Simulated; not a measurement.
# Monolayer LaGeI as photoemission might map it

A single sheet of LaGeI, cut from the crystal (space group P3̄m1), with relaxed atoms (a = 4.406 Å in the plane). On the left, the states along lines of the zone; on the right, cuts at fixed wave vector, each scaled to its own maximum. Calculated with the PBEsol+U functional (a plane-wave cutoff of 420 eV and 12 × 12 × 1 k-points). Zero is the Fermi level.

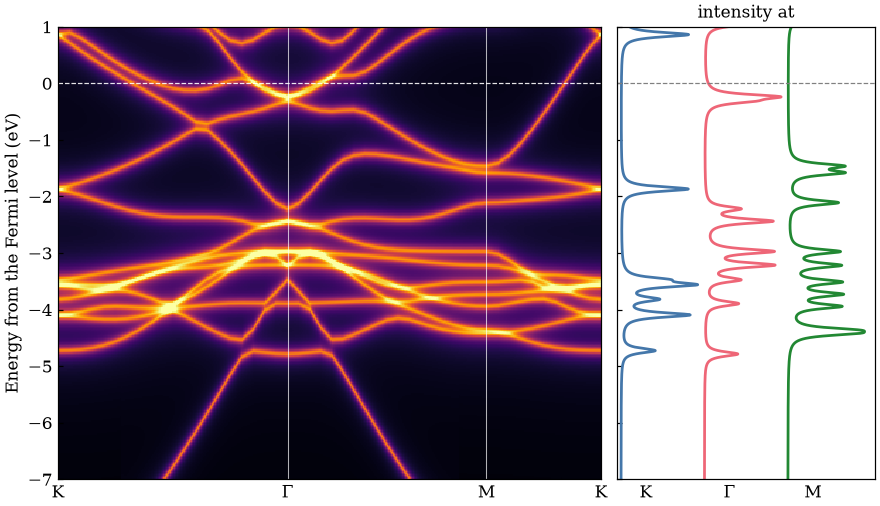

Bands cross the Fermi level on this path, so the sheet is a metal in this calculation. The curve at K has its uppermost filled peaks at −1.87 and −3.56 eV.

For this picture levels are drawn 100 meV wide (full width at half height), and joined by number between the computed points, so a crossing can look like a narrow gap; bright means much weight. The map holds no matrix elements and no lifetime beyond the drawn width, so a measured spectrum would differ in brightness. Photoemission itself sees only the part below zero. Whether LaGeI takes this crystal structure at room conditions isn't tested here. Spin–orbit coupling is left out; with I it would split and shift some states.

The run (SCF, states at listed k-points, fields at the nuclei and DOS, PBEsol+U, LaGeI, 6 atoms, k-mesh 12×12×1, cutoff 420 eV) took 16 s on 4 threads of AMD EPYC 9R14 (Zen 4), shared host.
